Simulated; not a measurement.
# MoS2: what the fields show

Input file:

```
crystal:
  lattice:
    - [1.5469324036, 0.8931218396, 5.6553493823]
    - [-1.5469324036, 0.8931218396, 5.6553493823]
    - [0.0, -1.7862436792, 5.6553493823]
  atoms:
    - { symbol: Mo, position: [6.75998e-05, 6.75998e-05, 6.75998e-05] }
    - { symbol: S, position: [0.7581661549, 0.7581661549, 0.7581661549] }
    - { symbol: S, position: [0.5750662452, 0.5750662452, 0.5750662452] }
basis:
  ecutwfc: 420
kpoints:
  mp_grid: { grid: [15, 15, 15] }
hamiltonian:
  xc: lda
  pseudopotentials: { kind: paw, paw: { folder: soft_1 } }
  dispersion: d3bj
scf:
  occupations: { method: gaussian, width: 0.03 }
output:
  forces: true
  stress: true
  eigenvalues: true
  write_density: true
  write_potential: true
  elf: true
  volumetric_format: npy
```

Launched as:

```sh
dft run input.yaml --threads 1 --pin off --max-ram 2048MiB --backend cpu --events-out ev --progress --plain --runs-dir out
```

Below, planes, directions and counts refer to the conventional cell (a = 3.09 Å, b = 3.09 Å, c = 16.97 Å, α = 90.00°, β = 90.00°, γ = 120.00°).

Space group R3m; computed without spin polarisation; PAW files of the earlier set (soft_1).

These are results of DFT LDA+D3(BJ), scalar-relativistic, plane waves, PAW, not measurements.

Core electrons are frozen (PAW), and the valence fields are smoothed inside the atomic spheres.

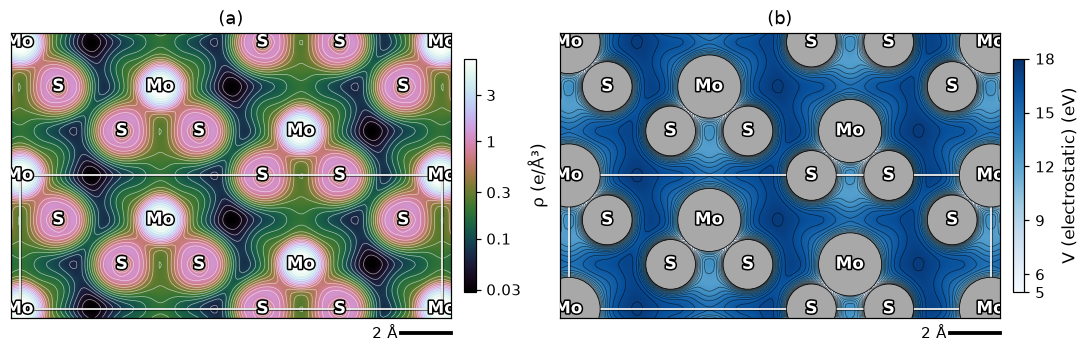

Figure 1. (a) valence pseudo-density; (b) electrostatic potential (local pseudopotential plus Hartree) felt by an electron on the (110) plane of the conventional cell. Grey discs cover the atomic cores in the potential map.

### What does the map show?

The section cuts through Mo and S sites. Mo–S (2.37 Å): the density is about 0.65 e/Å³ at the midpoint. Between the atoms the lowest density in this plane is 0.03 e/Å³. Outside the cores the potential energy rises away from the atoms and is highest about 2.1 Å from the nearest atoms; its zero is arbitrary.

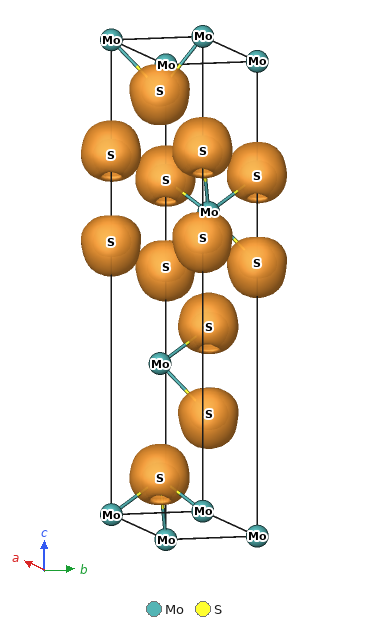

Figure 2. Isosurface of the electron localisation function at 0.75 (orange), seen at an oblique angle. Only the valence region is drawn (cores and ρ < 0.01 e/Å³ removed). Sticks mark near contacts.

### Where are the electrons localised?

The ELF exceeds this value in six regions wrapped around S (the valence shell of each), counted in one cell of 9 atoms. Regions shared between cells count once. Profiles from the grid: Mo–S (2.37 Å): the ELF peaks at about 0.85 in the valence shell of S, 0.8 Å from its nucleus, and is about 0.45 at the midpoint.

### Metal or insulator at this level of theory?

It is gapped, with a Kohn–Sham gap of 0.35 eV on the k-point mesh, an upper bound to the gap of this method.

Time and hardware: the LDA+D3(BJ) single point behind this (3 atoms in its input) needed 67 s on one thread of Arm Neoverse N1, with a peak memory of 0.51 GiB. The host was shared, so the time is rough. The program was a development build.
